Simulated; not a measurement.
**GaAsH (doublet): PBE, r2SCAN, PBE0, B3LYP, wB97M-V, B2PLYP, RPA-PBE over vertical spin and charge gaps, cc-pVTZ**

Aim: run GaAsH (doublet) with these functionals over vertical spin and charge gaps, and hold them against the top wave-function level at the same points.

The runs use an electronic-structure code, Gaussian basis; cc-pVTZ, all electrons in the functionals, frozen cores in the correlation of double hybrids and RPA.

To be run: PBE, r2SCAN, PBE0, B3LYP, wB97M-V, B2PLYP, RPA-PBE, at charge 0, doublet; charge 0, quartet; charge 1, singlet; charge 1, triplet.

10 further runs of the same task are left out: 5 for a known fault of the program, 5 set aside as unsound or not needed.

## Step 1: The geometry

The geometry is a PBE0/def2-TZVP stationary point (not a proven minimum). No spin-orbit coupling is included. The filled d shell of Ga, As may be among the frozen orbitals whatever the setting's name suggests; the logs give the count.

3 atoms, charge 0, spin multiplicity 2.

Atoms are counted from 1 here; the program's logs count them from 0.

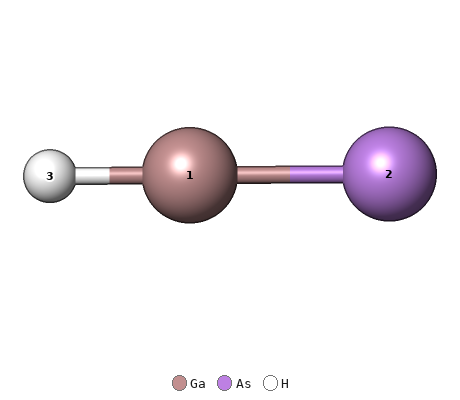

The structure; gallium pink, arsenic purple, hydrogen white; atoms are numbered from 1 in the order of the file.

No dispersion term is added; wB97M-V holds VV10 nonlocal correlation. B3LYP takes the VWN-RPA correlation.

The geometry shown and the zero of energy belong to the point charge 0, doublet. The yardstick, UCCSDT(Q), and other wave-function levels (R restricted, U unrestricted, valence and pair active spaces) come from earlier runs.

## Step 2: PBE, charge 0, doublet

File in.yaml:

```yaml
crystal:
  periodic: [false, false, false]
  atoms:
    - {symbol: Ga, position_ang: [0.000000, 0.000000, 0.222200]}
    - {symbol: As, position_ang: [0.000000, 0.000000, -2.000200]}
    - {symbol: H, position_ang: [0.000000, 0.000000, 1.778000]}
basis:
  gaussian: {orbitals: cc-pVTZ}
magnetization: {spin_polarized: true, initial_magnetization: 1}
hamiltonian: {xc: {name: PBE}}
output: {orbitals: {seedname: orbitals}}
```

Run with:

```
$ dft run in.yaml --threads 1 --pin off --events-out ev --progress --plain --max-ram 4096MiB --backend cpu
```

What it wrote, cut to the lines that bear on the results:

```text
Functional definition: PBE
  name "PBE"
  cite "Perdew, Burke & Ernzerhof, Phys. Rev. Lett. 77, 3865 (1996) doi:10.1103/PhysRevLett.77.3865"
  parent pbe
[...]
794 factors; their error is unknown
[...]
mean field -113219.56744873 eV, -4160.7423607617 hartree, gradient 2.6e-5 eV, S^2 0.754073; 1 other end points of the search recorded, 0 dependent functions left out
reference -113219.56748109 eV, -4160.7423619509 hartree; 33, 32 occupied and 67, 68 virtual orbitals, 794 factors
Total energy: -113219.56748109 eV, -4160.7423619509 hartree
```

Wall time 3.8 s (1 thread of AMD EPYC 7R13, shared host).

From the report: ⟨S²⟩ of the determinant 0.754 (pure doublet: 0.75).

## Step 3: PBE, charge 0, quartet

Changes to in.yaml since step 2:

```diff
@@ -8,3 +8,3 @@
   gaussian: {orbitals: cc-pVTZ}
-magnetization: {spin_polarized: true, initial_magnetization: 1}
+magnetization: {spin_polarized: true, initial_magnetization: 3}
 hamiltonian: {xc: {name: PBE}}
```

The command is unchanged.

What it wrote, cut to the lines that bear on the results:

```text
Functional definition: PBE
  name "PBE"
  cite "Perdew, Burke & Ernzerhof, Phys. Rev. Lett. 77, 3865 (1996) doi:10.1103/PhysRevLett.77.3865"
  parent pbe
[...]
794 factors; their error is unknown
[...]
mean field -113217.11585089 eV, -4160.6522662028 hartree, gradient 2.9e-5 eV, S^2 3.756959; 11 other end points of the search recorded, 0 dependent functions left out
reference -113217.11588586 eV, -4160.6522674879 hartree; 34, 31 occupied and 66, 69 virtual orbitals, 794 factors
Total energy: -113217.11588586 eV, -4160.6522674879 hartree
```

Run time: 14 s. Hardware: 1 thread of AMD EPYC 7R13, shared host.

From the report: ⟨S²⟩ of the determinant 3.757 (pure quartet: 3.75).

From charge 0, doublet: +236.5 kJ/mol.

## Step 4: PBE, charge 1, singlet

Changes to in.yaml since step 3:

```diff
@@ -8,3 +8,4 @@
   gaussian: {orbitals: cc-pVTZ}
-magnetization: {spin_polarized: true, initial_magnetization: 3}
+total_charge: 1
+magnetization: {spin_polarized: true, initial_magnetization: 0}
 hamiltonian: {xc: {name: PBE}}
```

The command is unchanged.

What it wrote, cut to the lines that bear on the results:

```text
Functional definition: PBE
  name "PBE"
  cite "Perdew, Burke & Ernzerhof, Phys. Rev. Lett. 77, 3865 (1996) doi:10.1103/PhysRevLett.77.3865"
  parent pbe
[...]
794 factors; their error is unknown
[...]
mean field -113211.47958497 eV, -4160.4451372505 hartree, gradient 9.5e-6 eV, S^2 1.005065; 7 other end points of the search recorded, 0 dependent functions left out
reference -113211.47962181 eV, -4160.4451386047 hartree; 32, 32 occupied and 68, 68 virtual orbitals, 794 factors
Total energy: -113211.47962181 eV, -4160.4451386047 hartree
```

Run time: 11 s. Hardware: 1 thread of AMD EPYC 7R13, shared host.

From the report: ⟨S²⟩ of the determinant 1.005 (pure singlet: 0.00). The determinant is far from a pure spin state, so its energy mixes those of several spin states (harmless only where they are near-degenerate, as at dissociation).

From charge 0, doublet: +780.4 kJ/mol.

## Step 5: PBE, charge 1, triplet

Changes to in.yaml since step 4:

```diff
@@ -9,3 +9,3 @@
 total_charge: 1
-magnetization: {spin_polarized: true, initial_magnetization: 0}
+magnetization: {spin_polarized: true, initial_magnetization: 2}
 hamiltonian: {xc: {name: PBE}}
```

The command is unchanged.

What it wrote, cut to the lines that bear on the results:

```text
Functional definition: PBE
  name "PBE"
  cite "Perdew, Burke & Ernzerhof, Phys. Rev. Lett. 77, 3865 (1996) doi:10.1103/PhysRevLett.77.3865"
  parent pbe
[...]
794 factors; their error is unknown
[...]
mean field -113211.77193721 eV, -4160.4558809974 hartree, gradient 1.6e-5 eV, S^2 2.003890; 0 other end points of the search recorded, 0 dependent functions left out
reference -113211.77197607 eV, -4160.4558824255 hartree; 33, 31 occupied and 67, 69 virtual orbitals, 794 factors
Total energy: -113211.77197607 eV, -4160.4558824255 hartree
```

Wall time 2.6 s (1 thread of AMD EPYC 7R13, shared host).

From the report: ⟨S²⟩ of the determinant 2.004 (pure triplet: 2.00).

From charge 0, doublet: +752.2 kJ/mol.

## Step 6: r2SCAN, charge 0, doublet

File in.yaml:

```yaml
crystal:
  periodic: [false, false, false]
  atoms:
    - {symbol: Ga, position_ang: [0.000000, 0.000000, 0.222200]}
    - {symbol: As, position_ang: [0.000000, 0.000000, -2.000200]}
    - {symbol: H, position_ang: [0.000000, 0.000000, 1.778000]}
basis:
  gaussian: {orbitals: cc-pVTZ}
magnetization: {spin_polarized: true, initial_magnetization: 1}
hamiltonian: {xc: {name: r2SCAN}}
output: {forces: true}
```

Same command.

What it wrote:

```text
Functional definition: r2SCAN
  name "r2SCAN"
  cite "Furness, Kaplan, Ning, Perdew & Sun, J. Phys. Chem. Lett. 11, 8208 (2020) doi:10.1021/acs.jpclett.0c02405"
  cite "Furness, Kaplan, Ning, Perdew & Sun, J. Phys. Chem. Lett. 11, 9248 (2020) doi:10.1021/acs.jpclett.0c03077"
  parent r2scan
  parameter k0 = 0.174
  parameter k1 = 0.065
  parameter a1 = 4.9479
  exchange = r2scan_x(k0 = k0, k1 = k1, a1 = a1)
  correlation = r2scan_c
794 factors; their error is unknown
mean field evaluation 1: about -113234.6295 eV, gradient 1.8e1 eV
mean field evaluation 2: about -113227.2642 eV, gradient 3.6e1 eV
mean field evaluation 4: about -113236.0772 eV, gradient 1.9e0 eV
mean field evaluation 8: about -113236.0977 eV, gradient 4.5e-2 eV
mean field evaluation 16: about -113236.0847 eV, gradient 4.7e-4 eV
mean field evaluation 32: about -113235.8017 eV, gradient 2.3e0 eV
mean field -113236.08468431 eV, -4161.3493579734 hartree, gradient 3.0e-5 eV, S^2 0.758751; 3 other end points of the search recorded, 0 dependent functions left out
the calculation of the forces begins
reference -113236.08469799 eV, -4161.3493584760 hartree; 33, 32 occupied and 67, 68 virtual orbitals, 794 factors
Total energy: -113236.08469799 eV, -4161.3493584760 hartree
Atom 0 at     0.000000     0.000000     0.222200 Å, force     0.000000     0.000000     0.062520 eV/Å
Atom 1 at     0.000000     0.000000    -2.000200 Å, force    -0.000000    -0.000000     0.052281 eV/Å
Atom 2 at     0.000000     0.000000     1.778000 Å, force    -0.000000     0.000000    -0.114801 eV/Å
Dipole moment:     0.000000     0.000000     0.450687 e Å
```

Wall time 11 s (1 thread of AMD EPYC 7R13, shared host).

From the report: ⟨S²⟩ of the determinant 0.759 (pure doublet: 0.75).

## Step 7: r2SCAN, charge 0, quartet

Changes to in.yaml since step 6:

```diff
@@ -8,3 +8,3 @@
   gaussian: {orbitals: cc-pVTZ}
-magnetization: {spin_polarized: true, initial_magnetization: 1}
+magnetization: {spin_polarized: true, initial_magnetization: 3}
 hamiltonian: {xc: {name: r2SCAN}}
```

The command is unchanged.

What it wrote:

```text
Functional definition: r2SCAN
  name "r2SCAN"
  cite "Furness, Kaplan, Ning, Perdew & Sun, J. Phys. Chem. Lett. 11, 8208 (2020) doi:10.1021/acs.jpclett.0c02405"
  cite "Furness, Kaplan, Ning, Perdew & Sun, J. Phys. Chem. Lett. 11, 9248 (2020) doi:10.1021/acs.jpclett.0c03077"
  parent r2scan
  parameter k0 = 0.174
  parameter k1 = 0.065
  parameter a1 = 4.9479
  exchange = r2scan_x(k0 = k0, k1 = k1, a1 = a1)
  correlation = r2scan_c
794 factors; their error is unknown
mean field evaluation 1: about -113231.9063 eV, gradient 1.5e1 eV
mean field evaluation 2: about -113232.5452 eV, gradient 1.5e1 eV
mean field evaluation 4: about -113233.7656 eV, gradient 9.7e-1 eV
mean field evaluation 8: about -113233.7713 eV, gradient 1.4e-1 eV
mean field evaluation 16: about -113233.7581 eV, gradient 3.5e-4 eV
mean field evaluation 32: about -113232.9149 eV, gradient 4.0e-2 eV
mean field evaluation 64: about -113233.7581 eV, gradient 2.6e-5 eV
mean field evaluation 96: about -113233.6644 eV, gradient 2.8e0 eV
mean field -113233.75813737 eV, -4161.2638589504 hartree, gradient 2.5e-5 eV, S^2 3.765617; 11 other end points of the search recorded, 0 dependent functions left out
the calculation of the forces begins
reference -113233.75815149 eV, -4161.2638594693 hartree; 34, 31 occupied and 66, 69 virtual orbitals, 794 factors
Total energy: -113233.75815149 eV, -4161.2638594693 hartree
Atom 0 at     0.000000     0.000000     0.222200 Å, force    -0.000000     0.000000     3.263278 eV/Å
Atom 1 at     0.000000     0.000000    -2.000200 Å, force     0.000000    -0.000000    -2.843767 eV/Å
Atom 2 at     0.000000     0.000000     1.778000 Å, force    -0.000000    -0.000000    -0.419511 eV/Å
Dipole moment:     0.000000     0.000000    -0.184845 e Å
```

It took 39 s on 1 thread of AMD EPYC 7R13, shared host; peak memory 0.26 GiB.

From the report: ⟨S²⟩ of the determinant 3.766 (pure quartet: 3.75).

From charge 0, doublet: +224.5 kJ/mol.

## Step 8: r2SCAN, charge 1, singlet

Changes to in.yaml since step 7:

```diff
@@ -8,3 +8,4 @@
   gaussian: {orbitals: cc-pVTZ}
-magnetization: {spin_polarized: true, initial_magnetization: 3}
+total_charge: 1
+magnetization: {spin_polarized: true, initial_magnetization: 0}
 hamiltonian: {xc: {name: r2SCAN}}
```

Launched as before.

What it wrote:

```text
Functional definition: r2SCAN
  name "r2SCAN"
  cite "Furness, Kaplan, Ning, Perdew & Sun, J. Phys. Chem. Lett. 11, 8208 (2020) doi:10.1021/acs.jpclett.0c02405"
  cite "Furness, Kaplan, Ning, Perdew & Sun, J. Phys. Chem. Lett. 11, 9248 (2020) doi:10.1021/acs.jpclett.0c03077"
  parent r2scan
  parameter k0 = 0.174
  parameter k1 = 0.065
  parameter a1 = 4.9479
  exchange = r2scan_x(k0 = k0, k1 = k1, a1 = a1)
  correlation = r2scan_c
794 factors; their error is unknown
mean field evaluation 1: about -113225.6587 eV, gradient 1.5e1 eV
mean field evaluation 2: about -113224.6209 eV, gradient 2.2e1 eV
mean field evaluation 4: about -113226.8320 eV, gradient 3.6e0 eV
mean field evaluation 8: about -113226.8443 eV, gradient 3.3e0 eV
mean field evaluation 16: about -113228.0411 eV, gradient 7.4e-3 eV
mean field evaluation 32: about -113228.0281 eV, gradient 1.8e-2 eV
mean field evaluation 64: about -113225.8045 eV, gradient 2.8e-5 eV
mean field evaluation 96: about -113226.6919 eV, gradient 4.5e0 eV
mean field -113228.02819313 eV, -4161.0532873835 hartree, gradient 1.2e-5 eV, S^2 1.011375; 7 other end points of the search recorded, 0 dependent functions left out
the calculation of the forces begins
reference -113228.02820834 eV, -4161.0532879424 hartree; 32, 32 occupied and 68, 68 virtual orbitals, 794 factors
Total energy: -113228.02820834 eV, -4161.0532879424 hartree
Atom 0 at     0.000000     0.000000     0.222200 Å, force     0.000000     0.000000     2.317481 eV/Å
Atom 1 at     0.000000     0.000000    -2.000200 Å, force    -0.000000    -0.000000    -1.958232 eV/Å
Atom 2 at     0.000000     0.000000     1.778000 Å, force    -0.000000     0.000000    -0.359250 eV/Å
Dipole moment:     0.000000     0.000000     0.377388 e Å
```

Run time: 39 s. Hardware: 1 thread of AMD EPYC 7R13, shared host; peak memory 0.28 GiB.

From the report: ⟨S²⟩ of the determinant 1.011 (pure singlet: 0.00). The determinant is far from a pure spin state, so its energy mixes those of several spin states (harmless only where they are near-degenerate, as at dissociation).

From charge 0, doublet: +777.3 kJ/mol.

## Step 9: r2SCAN, charge 1, triplet

Changes to in.yaml since step 8:

```diff
@@ -9,3 +9,3 @@
 total_charge: 1
-magnetization: {spin_polarized: true, initial_magnetization: 0}
+magnetization: {spin_polarized: true, initial_magnetization: 2}
 hamiltonian: {xc: {name: r2SCAN}}
```

The command is unchanged.

What it wrote:

```text
Functional definition: r2SCAN
  name "r2SCAN"
  cite "Furness, Kaplan, Ning, Perdew & Sun, J. Phys. Chem. Lett. 11, 8208 (2020) doi:10.1021/acs.jpclett.0c02405"
  cite "Furness, Kaplan, Ning, Perdew & Sun, J. Phys. Chem. Lett. 11, 9248 (2020) doi:10.1021/acs.jpclett.0c03077"
  parent r2scan
  parameter k0 = 0.174
  parameter k1 = 0.065
  parameter a1 = 4.9479
  exchange = r2scan_x(k0 = k0, k1 = k1, a1 = a1)
  correlation = r2scan_c
794 factors; their error is unknown
mean field evaluation 1: about -113227.1224 eV, gradient 1.5e1 eV
mean field evaluation 2: about -113226.6695 eV, gradient 1.9e1 eV
mean field evaluation 4: about -113228.2899 eV, gradient 9.2e-1 eV
mean field evaluation 8: about -113228.2814 eV, gradient 2.2e-2 eV
mean field evaluation 16: about -113228.2814 eV, gradient 4.4e-5 eV
mean field -113228.28136911 eV, -4161.0625914291 hartree, gradient 4.4e-5 eV, S^2 2.007228; 0 other end points of the search recorded, 0 dependent functions left out
the calculation of the forces begins
reference -113228.28138456 eV, -4161.0625919971 hartree; 33, 31 occupied and 67, 69 virtual orbitals, 794 factors
Total energy: -113228.28138456 eV, -4161.0625919971 hartree
Atom 0 at     0.000000     0.000000     0.222200 Å, force     0.000000     0.000000     2.327742 eV/Å
Atom 1 at     0.000000     0.000000    -2.000200 Å, force    -0.000000    -0.000000    -1.980813 eV/Å
Atom 2 at     0.000000     0.000000     1.778000 Å, force    -0.000000     0.000000    -0.346930 eV/Å
Dipole moment:     0.000000     0.000000     0.398975 e Å
```

Run time: 6.5 s. Hardware: 1 thread of AMD EPYC 7R13, shared host.

From the report: ⟨S²⟩ of the determinant 2.007 (pure triplet: 2.00).

From charge 0, doublet: +752.9 kJ/mol.

## Step 10: PBE0, charge 0, doublet

Changes to in.yaml since step 9:

```diff
@@ -8,5 +8,4 @@
   gaussian: {orbitals: cc-pVTZ}
-total_charge: 1
-magnetization: {spin_polarized: true, initial_magnetization: 2}
-hamiltonian: {xc: {name: r2SCAN}}
-output: {forces: true}
+magnetization: {spin_polarized: true, initial_magnetization: 1}
+hamiltonian: {xc: {name: PBE0}}
+output: {forces: true, orbitals: {seedname: orbitals}}
```

Launched as before.

What it wrote:

```text
Functional definition: PBE0
  name "PBE0"
  cite "Adamo & Barone, J. Chem. Phys. 110, 6158 (1999) doi:10.1063/1.478522"
  cite "Perdew, Burke & Ernzerhof, Phys. Rev. Lett. 77, 3865 (1996) doi:10.1103/PhysRevLett.77.3865"
  parent pbe
  parameter a = 0.25
  parameter kappa = 0.804
  parameter beta = 0.06672455060314922
  exchange = (1 - a)*pbe_x(kappa = kappa, mu = beta*pi^2/3) + a*exact_x
  correlation = pbe_c(beta = beta)
649 factors; integrals over basis functions are off by at most 1.8e-3 eV
mean field evaluation 1: about -113221.2832 eV, gradient 1.5e1 eV
mean field evaluation 2: about -113218.9624 eV, gradient 2.3e1 eV
mean field evaluation 4: about -113222.3361 eV, gradient 9.5e-1 eV
mean field evaluation 8: about -113222.3542 eV, gradient 2.0e-2 eV
mean field evaluation 16: about -113222.3542 eV, gradient 1.1e-4 eV
mean field -113222.35421941 eV, -4160.8447726953 hartree, gradient 2.5e-5 eV, S^2 0.755823; 0 other end points of the search recorded, 0 dependent functions left out
the calculation of the forces begins
reference -113222.35424374 eV, -4160.8447735892 hartree; 33, 32 occupied and 67, 68 virtual orbitals, 649 factors
Total energy: -113222.35424374 eV, -4160.8447735892 hartree
Atom 0 at     0.000000     0.000000     0.222200 Å, force    -0.000000     0.000000     0.062305 eV/Å
Atom 1 at     0.000000     0.000000    -2.000200 Å, force     0.000000     0.000000    -0.043934 eV/Å
Atom 2 at     0.000000     0.000000     1.778000 Å, force     0.000000     0.000000    -0.018370 eV/Å
Dipole moment:     0.000000     0.000000     0.480285 e Å
```

Wall time 6.5 s (1 thread of AMD EPYC 7R13, shared host); peak memory 0.26 GiB.

From the report: ⟨S²⟩ of the determinant 0.756 (pure doublet: 0.75).

## Step 11: PBE0, charge 0, quartet

Changes to in.yaml since step 10:

```diff
@@ -8,3 +8,3 @@
   gaussian: {orbitals: cc-pVTZ}
-magnetization: {spin_polarized: true, initial_magnetization: 1}
+magnetization: {spin_polarized: true, initial_magnetization: 3}
 hamiltonian: {xc: {name: PBE0}}
```

The command is unchanged.

What it wrote:

```text
Functional definition: PBE0
  name "PBE0"
  cite "Adamo & Barone, J. Chem. Phys. 110, 6158 (1999) doi:10.1063/1.478522"
  cite "Perdew, Burke & Ernzerhof, Phys. Rev. Lett. 77, 3865 (1996) doi:10.1103/PhysRevLett.77.3865"
  parent pbe
  parameter a = 0.25
  parameter kappa = 0.804
  parameter beta = 0.06672455060314922
  exchange = (1 - a)*pbe_x(kappa = kappa, mu = beta*pi^2/3) + a*exact_x
  correlation = pbe_c(beta = beta)
649 factors; integrals over basis functions are off by at most 1.8e-3 eV
mean field evaluation 1: about -113218.5457 eV, gradient 1.2e1 eV
mean field evaluation 2: about -113219.0202 eV, gradient 8.6e0 eV
mean field evaluation 4: about -113219.2446 eV, gradient 2.8e-1 eV
mean field evaluation 8: about -113219.2593 eV, gradient 7.0e-2 eV
mean field evaluation 16: about -113219.4422 eV, gradient 1.2e0 eV
mean field evaluation 32: about -113219.2593 eV, gradient 7.9e-6 eV
mean field evaluation 64: about -113219.3335 eV, gradient 6.0e-1 eV
mean field -113220.04078167 eV, -4160.7597554266 hartree, gradient 1.4e-5 eV, S^2 3.760576; 6 other end points of the search recorded, 0 dependent functions left out
the calculation of the forces begins
reference -113220.04080801 eV, -4160.7597563942 hartree; 34, 31 occupied and 66, 69 virtual orbitals, 649 factors
Total energy: -113220.04080801 eV, -4160.7597563942 hartree
Atom 0 at     0.000000     0.000000     0.222200 Å, force     0.000000    -0.000000     3.264050 eV/Å
Atom 1 at     0.000000     0.000000    -2.000200 Å, force    -0.000000     0.000000    -2.932654 eV/Å
Atom 2 at     0.000000     0.000000     1.778000 Å, force    -0.000000     0.000000    -0.331396 eV/Å
Dipole moment:     0.000000     0.000000    -0.177653 e Å
```

Wall time 18 s (1 thread of AMD EPYC 7R13, shared host); peak memory 0.27 GiB.

From the report: ⟨S²⟩ of the determinant 3.761 (pure quartet: 3.75).

From charge 0, doublet: +223.2 kJ/mol.

## Step 12: PBE0, charge 1, singlet

Changes to in.yaml since step 11:

```diff
@@ -8,3 +8,4 @@
   gaussian: {orbitals: cc-pVTZ}
-magnetization: {spin_polarized: true, initial_magnetization: 3}
+total_charge: 1
+magnetization: {spin_polarized: true, initial_magnetization: 0}
 hamiltonian: {xc: {name: PBE0}}
```

Same command.

What it wrote:

```text
Functional definition: PBE0
  name "PBE0"
  cite "Adamo & Barone, J. Chem. Phys. 110, 6158 (1999) doi:10.1063/1.478522"
  cite "Perdew, Burke & Ernzerhof, Phys. Rev. Lett. 77, 3865 (1996) doi:10.1103/PhysRevLett.77.3865"
  parent pbe
  parameter a = 0.25
  parameter kappa = 0.804
  parameter beta = 0.06672455060314922
  exchange = (1 - a)*pbe_x(kappa = kappa, mu = beta*pi^2/3) + a*exact_x
  correlation = pbe_c(beta = beta)
649 factors; integrals over basis functions are off by at most 1.8e-3 eV
mean field evaluation 1: about -113212.5266 eV, gradient 1.3e1 eV
mean field evaluation 2: about -113212.4449 eV, gradient 1.4e1 eV
mean field evaluation 4: about -113213.3895 eV, gradient 3.7e-1 eV
mean field evaluation 8: about -113213.4003 eV, gradient 1.3e-2 eV
mean field evaluation 16: about -113213.5598 eV, gradient 1.0e0 eV
mean field evaluation 32: about -113214.3492 eV, gradient 2.1e-1 eV
mean field evaluation 64: about -113213.4002 eV, gradient 1.2e-1 eV
mean field -113214.34969861 eV, -4160.5506119814 hartree, gradient 2.4e-5 eV, S^2 1.007696; 5 other end points of the search recorded, 0 dependent functions left out
the calculation of the forces begins
reference -113214.34972638 eV, -4160.5506130020 hartree; 32, 32 occupied and 68, 68 virtual orbitals, 649 factors
Total energy: -113214.34972638 eV, -4160.5506130020 hartree
Atom 0 at     0.000000     0.000000     0.222200 Å, force    -0.000000    -0.000000     2.364976 eV/Å
Atom 1 at     0.000000     0.000000    -2.000200 Å, force     0.000000     0.000000    -2.095677 eV/Å
Atom 2 at     0.000000     0.000000     1.778000 Å, force     0.000000     0.000000    -0.269299 eV/Å
Dipole moment:     0.000000     0.000000     0.397811 e Å
```

Wall time 17 s (1 thread of AMD EPYC 7R13, shared host); peak memory 0.3 GiB.

From the report: ⟨S²⟩ of the determinant 1.008 (pure singlet: 0.00). The determinant is far from a pure spin state, so its energy mixes those of several spin states (harmless only where they are near-degenerate, as at dissociation).

From charge 0, doublet: +772.3 kJ/mol.

(Part 1 of 3 ends here.)
